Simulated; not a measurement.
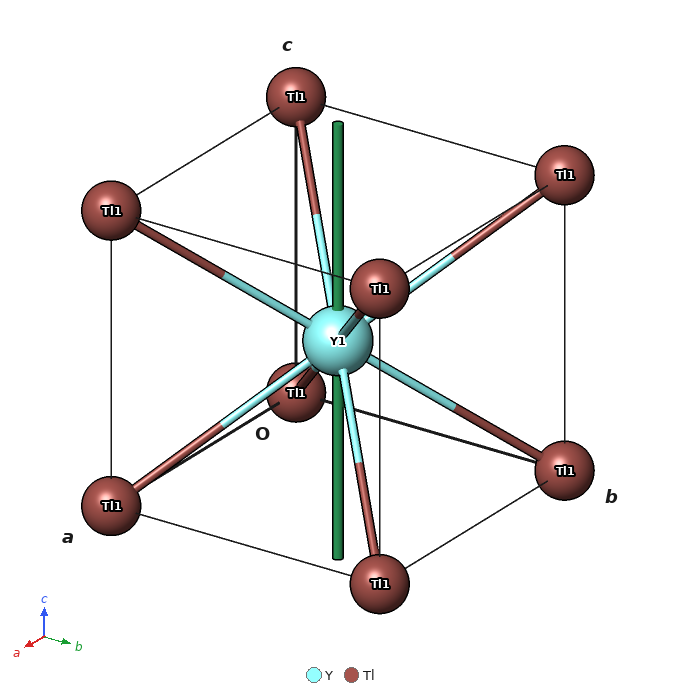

For YTl, the geometry relaxed with DFT PBE, scalar-relativistic, plane waves, PAW: the coloured rod is the axis of a symmetry operation of the crystal. All values are computed from the atomic coordinates in the standard setting (tolerance 0.002 Å).

a = 3.807 Å, b = 3.807 Å, c = 3.807 Å, α = 90.00°, β = 90.00°, γ = 90.00°.

```tsv
atom	x	y	z
Y1	0.5000	0.5000	0.5000
Tl1	0.0000	0.0000	0.0000
```

Take the operation x, y, z → −x+1, −y+1, z.

What kind of operation is it, and where does it lie?

Answer. It is a 2-fold rotation, about the line along [0 0 1] through (1/2, 1/2, 1/2).

Onto which atom does it carry each atom (up to whole multiples of a, b and c)?

Answer. Y1 → Y1, Tl1 → Tl1.

What is the crystal's space group?

Answer. No. 221, Pm-3m.

Cost: the PBE cell relaxation behind this (2 atoms in its input) took 11 s of wall time on one thread (processor not recorded). The program was a development build.
